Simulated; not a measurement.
# A wrong correction and its price: V_Cl in CdCl₂

A Cl vacancy (V_Cl) in CdCl₂ (R3̄m), in a supercell of 72 atoms, by HSE06, at geometries from PBEsol. The same total energies are turned into formation energies twice: with the image charges screened by the host's static dielectric constant, and with no screening of the image charge.

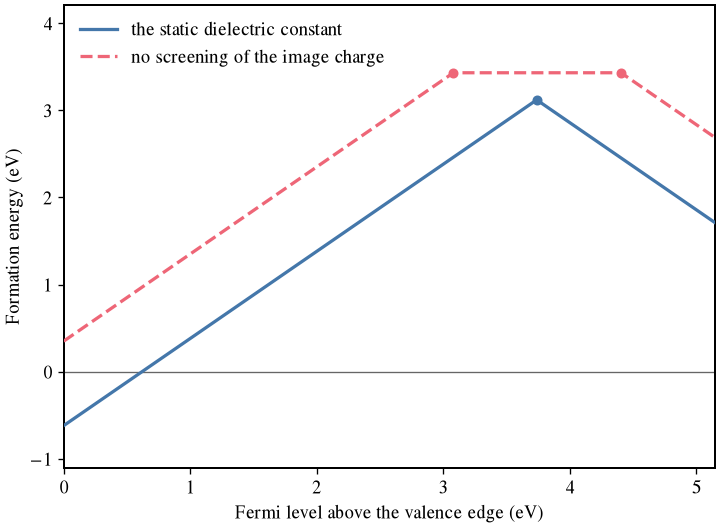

| charge state | static dielectric constant (eV) | no screening of the image charge (eV) | difference (eV) |
| --- | --- | --- | --- |
| +1 | −0.62 | 0.35 | 0.97 |
| 0 | 3.43 | 3.43 | 0.00 |
| −1 | 6.86 | 7.84 | 0.98 |

The image correction then takes the full Coulomb energy of point charges in vacuum; the state −1 shifts up by 0.98 eV, while the neutral one stays. The lowest states through the gap then read +1 → 0 → −1 in place of +1 → −1. Energies are for the Fermi level at the valence edge, with pure elements as references.

Values given without a source come from calculations.

Wall times in the study that this comes from, which may hold more runs than are used here, on shared hosts:

| run | level | formula | atoms | charge | k-mesh | cutoff | hardware | wall time |
| --- | --- | --- | --- | --- | --- | --- | --- | --- |
| SCF, from a saved state | HSE06 | Cd24Cl47 | 71 | -1 | 1×1×1 | 420 eV | 1 × NVIDIA GB200 with 32 threads of Arm Neoverse V2 | 10 s |
| SCF and fields at the nuclei, from a saved state | HSE06, spin-polarised | Cd24Cl47 | 71 | 0 | 1×1×1 | 420 eV | 1 × NVIDIA GB200 with 32 threads of Arm Neoverse V2 | 22 s |
| SCF, from a saved state | HSE06 | Cd24Cl47 | 71 | +1 | 1×1×1 | 420 eV | 1 × NVIDIA GB200 with 32 threads of Arm Neoverse V2 | 8.4 s |
| SCF and bands | HSE06 | CdCl2 | 9 | 0 | 1×4×2 | 420 eV | 1 × NVIDIA GB200 with 32 threads of Arm Neoverse V2 | 3.9 min |
| place-levels (post-processing) | HSE06 | Cd24Cl47 | 71 | 0 | – | – | 32 threads of Arm Neoverse V2 | 0.18 s |
| place-levels (post-processing) (altered settings) | HSE06 | Cd24Cl47 | 71 | 0 | – | – | 32 threads of Arm Neoverse V2 | 0.16 s |

Each time is that of one step. Some steps read the files of earlier runs, which need not all be listed here.
